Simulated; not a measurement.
## Run report: CsPbCl3, single-point calculation

System: CsPbCl3 (Pm-3m, 5 atoms in the cell).
Method: DFT PBEsol, scalar-relativistic, plane waves, PAW, no spin polarisation.

The structure derives from a Materials Project entry. Figures and captions count atoms from 1; the log counts them from 0 in places.

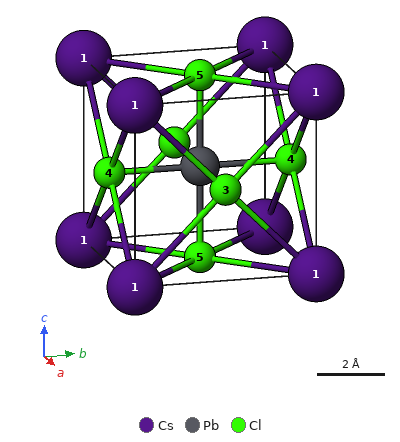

*The input geometry (ball-and-stick view of the cell of the calculation, seen slightly off an axis; atoms are numbered from 1 in the order of the input).*

The input:
```yaml
crystal:
  lattice:
    - [5.67984477, 0.0, 0.0]
    - [0.0, 5.67984477, 0.0]
    - [0.0, 0.0, 5.67984477]
  atoms:
    - { symbol: Cs, position: [0.0, 0.0, 0.0] }
    - { symbol: Pb, position: [0.5, 0.5, 0.5] }
    - { symbol: Cl, position: [0.0, 0.5, 0.5] }
    - { symbol: Cl, position: [0.5, 0.0, 0.5] }
    - { symbol: Cl, position: [0.5, 0.5, 0.0] }
basis:
  ecutwfc: 420
kpoints:
  mp_grid: { grid: [4, 4, 4] }
hamiltonian:
  xc: pbesol
scf:
  occupations: { method: gaussian, width: 0.1 }
output:
  forces: true
  stress: true
  eigenvalues: true
```

Hardware: 8 threads of Arm Neoverse V2, 24 GiB of memory available, shared host.

Launched with:
```bash
dft run input.yaml --threads 8 --pin off --max-ram 14336MiB --backend cpu --events-out ev --progress --plain --runs-dir out
```

What the program printed:
```
Engine: dft, aarch64-unknown-linux-gnu
Pseudopotentials: kind: paw
Pseudopotential: Cs, paw, valence charge 9, recommended cutoff 420 eV (normal), Cs.paw
Pseudopotential: Pb, paw, valence charge 14, recommended cutoff 420 eV (normal), Pb.paw
Pseudopotential: Cl, paw, valence charge 7, recommended cutoff 420 eV (normal), Cl.paw
Functional definition: PBEsol
  exchange = pbesol_x
  correlation = pbesol_c
Crystal: 5 atoms, lattice volume = 183.235 Å³
Basis set: ecut = 420 eV, 3695 PW (Γ), exchange–correlation on 80×80×80 points (8 copies of the dense FFT grid, shifted against one another)
Bands: 27, of which v1, the nominal top of the filled ones, is band 22 counted from 1 (21 counted from 0)
Symmetry: 48 space group operations
Space group: Pm-3m (ITA 221), of the structure as read, at distance tolerance 5.7e-5 Å
k-points: 10 of 64
Non-local potential: Cs, projectors of the file, l = 0: 3, l = 1: 2, l = 2: 2, l = 3: 2
Non-local potential: Pb, projectors of the file, l = 0: 2, l = 1: 2, l = 2: 2, l = 3: 2
Non-local potential: Cl, projectors of the file, l = 0: 2, l = 1: 2, l = 2: 2
PAW form: soft (Blöchl's): semilocal exchange-correlation on the pseudo side does not see the compensation charge
PAW frozen core: Cs, regenerated for the run's functional, and the local potential with it (the file was generated under x = pbe(κ = 0.804, μ = 0.2195149727645171), c = pbe(β = 0.06672455060314922))
PAW frozen core: Pb, regenerated for the run's functional, and the local potential with it (the file was generated under x = pbe(κ = 0.804, μ = 0.2195149727645171), c = pbe(β = 0.06672455060314922))
PAW frozen core: Cl, regenerated for the run's functional, and the local potential with it (the file was generated under x = pbe(κ = 0.804, μ = 0.2195149727645171), c = pbe(β = 0.06672455060314922))
PAW one-centre angular grid: Cs, 194 points (default); XC on 64 Gauss nodes
PAW one-centre angular grid: Pb, 590 points (default); XC on 64 Gauss nodes
PAW one-centre angular grid: Cl, 110 points (default); XC on 64 Gauss nodes
Initial density: superposition of atomic densities (neutral atoms: chi_scale 0, normalization atom), corrected by the library's trained network
Initial wavefunctions: pseudopotential atomic-orbital guess
Functional: x = pbesol(κ = 0.804, μ = 0.12345679012345678), c = pbesol(β = 0.046)
SCF iter   1: F=—  HF=-20530.597702 eV  |F-HF|=—  |Δ(HF+E_count)|=         —  Δρ=2.82e-3  dr2=2.34e-2  ethr=1.77e-3  ⟨swp⟩=7.0  Hψ=1342  notcnv=0
preconditioner: auto → Resta (q_TF=auto, 2.151 Å⁻¹)  ε∞=2.9  [insulator: Δε(μ)=1.907 eV  Ē_g=12.989 eV  σ=0.100 eV  W_gap=1.00  n_scr=26 (ndim 8)  ℏωp=17.8 eV  f_vac=0.069  D(μ)=0.00/eV (n_scr^D=0)  ε∞_Penn≈2.9]
SCF iter   2: F=—  HF=-20530.590172 eV  |F-HF|=—  |Δ(HF+E_count)|=   7.53e-3  Δρ=9.30e-4  dr2=1.84e-3  ethr=5.31e-5  ⟨swp⟩=2.0  Hψ=470  notcnv=0
SCF iter   3: F=—  HF=-20530.589928 eV  |F-HF|=—  |Δ(HF+E_count)|=   2.43e-4  Δρ=3.17e-4  dr2=1.50e-4  ethr=4.17e-6  ⟨swp⟩=2.2  Hψ=472  notcnv=0
SCF iter   4: F=—  HF=-20530.589990 eV  |F-HF|=—  |Δ(HF+E_count)|=   6.12e-5  Δρ=7.13e-5  dr2=1.10e-5  ethr=3.42e-7  ⟨swp⟩=2.1  Hψ=453  notcnv=0
SCF iter   5: F=—  HF=-20530.589994 eV  |F-HF|=—  |Δ(HF+E_count)|=   4.51e-6  Δρ=1.50e-5  dr2=4.13e-7  ethr=2.49e-8  ⟨swp⟩=2.1  Hψ=404  notcnv=0
SCF iter   6: F=-20530.589995 eV  HF=-20530.589995 eV  |F-HF|=6.12e-9  |Δ(HF+E_count)|=   9.78e-7  Δρ=2.02e-6  dr2=9.93e-9  ethr=2.27e-10  ⟨swp⟩=10.7  Hψ=1378  notcnv=0
SCF 1 converged in 6 iterations: F = -20530.589995 eV  dr2 = 9.93e-9
  greatest PAW one-centre occupation: 0.983 electrons in one spin orbital (limit 2), on the Pb atom at site 1 (counted from 0), in its partial waves of l = 2
SCF converged after 6 iterations
Free energy (F): -20530.589995 eV
Harris-Foulkes:  -20530.589995 eV  (|F-HF|=6.12e-9)
Internal energy: -20530.589995 eV  (E = F + TS)
E sigma→0 (E₀):  -20530.589995 eV
Fermi energy:    4.415240 eV
--- Per-component energies (eV) ---
  E_band       = -252.255296
  E_kinetic    = 909.910540
  E_local      = -2716.267886  (includes V_loc(G=0)·N_el)
  E_nonlocal   = 470.120234
  E_hartree    = 1024.854377
  E_xc         = -709.735985
  E_vxc        = -622.687611  (∫ρ·V_xc dr)
  E_paw        = -17161.078374  (= ΣΔE_a)
  E_vpaw       = -343.038962  (= ΣTr[D̂ρ^β])
  E_aug_tail   = 0.000333  (compensation charges beyond the density's cutoff)
  E_ewald      = -2348.834807
  E_core_change = 0.441573  (= ΣΔE_core)
  E_smearing   = -0.000000  (= −TS)
  E_closure    = -0.000000  (closes the sum)
  Σ components = -20530.589995   (vs F -20530.589995, Δ=0.00e0)
--- Forces (eV/Å), atoms counted from 1 ---
  atom   1  Cs    -0.00000000    -0.00000000     0.00000000
  atom   2  Pb     0.00000000     0.00000000    -0.00000000
  atom   3  Cl     0.00000000    -0.00000000     0.00000000
  atom   4  Cl    -0.00000000    -0.00000000     0.00000000
  atom   5  Cl    -0.00000000     0.00000000     0.00000000
  max |Σ_I F_I| component: 1.60e-28 eV/Å
--- Stress (GPa, compression-positive) ---
       -0.678377       0.000000       0.000000
       -0.000000      -0.678377       0.000000
       -0.000000      -0.000000      -0.678377
  P = ⅓ Tr σ = -0.6784 GPa (-6.784 kbar)
--- Band table (eV; the first three rows and the last of 10) ---
  k-point 0: bands = ["-17.7086", "-13.1691", "-13.1691", "-12.9708", "-12.9708", "-12.9708", "-11.3366", "-10.5605", "-10.5605", "-4.4787", "-4.4787", "-4.4787", "-3.1533", "-0.8961", "-0.8961", "-0.8961", "1.1087", "1.1087", "1.1087", "1.1991", "1.1991", "1.1991", "6.8497", "7.9238", "7.9238", "8.7904", "8.7904"]
  k-point 1: bands = ["-17.7077", "-13.1690", "-13.1273", "-12.9714", "-12.9714", "-12.9708", "-11.2658", "-10.7043", "-10.5596", "-4.4739", "-4.4698", "-4.4698", "-3.6710", "-0.8596", "-0.8596", "0.0691", "1.0544", "1.0595", "1.0595", "1.1497", "1.1497", "1.2597", "7.3130", "8.0584", "8.3121", "8.3843", "8.7910"]
  k-point 2: bands = ["-17.7068", "-13.1689", "-13.0841", "-12.9721", "-12.9721", "-12.9708", "-11.1027", "-10.9423", "-10.5586", "-4.4690", "-4.4608", "-4.4608", "-4.0049", "-0.8212", "-0.8212", "0.5516", "1.0022", "1.0069", "1.0069", "1.1029", "1.1029", "1.8910", "6.4228", "8.2139", "8.7196", "8.7196", "8.7972"]
  k-point 9: bands = ["-17.7041", "-13.0298", "-13.0298", "-12.9733", "-12.9733", "-12.9733", "-10.9394", "-10.9394", "-10.9394", "-5.3357", "-4.5258", "-4.5258", "-4.5258", "0.5464", "0.5464", "0.5464", "0.9469", "0.9469", "1.5133", "1.5133", "1.5133", "3.4356", "5.4004", "5.4004", "5.4004", "8.6146", "9.1385"]
```

Results in brief:

```json
{"quantity": "outcome", "value": "converged"}
{"quantity": "space group (tolerance 0.01 Å)", "value": "Pm-3m (221)"}
{"quantity": "electrons treated", "value": "44"}
{"quantity": "free energy", "value": "−20530.5900 eV"}
{"quantity": "Fermi energy", "value": "4.415 eV"}
{"quantity": "gap on the k-point mesh", "value": "1.96 eV"}
{"quantity": "pressure", "value": "−0.68 GPa"}
{"quantity": "largest force (length of the vector)", "value": "under 0.001 eV/Å"}
{"quantity": "wall time", "value": "0.61 s (CPU time 3.2 s)"}
{"quantity": "peak memory", "value": "0.61 GiB"}
```

Notes:

Spin–orbit coupling is left out, which matters for Pb.
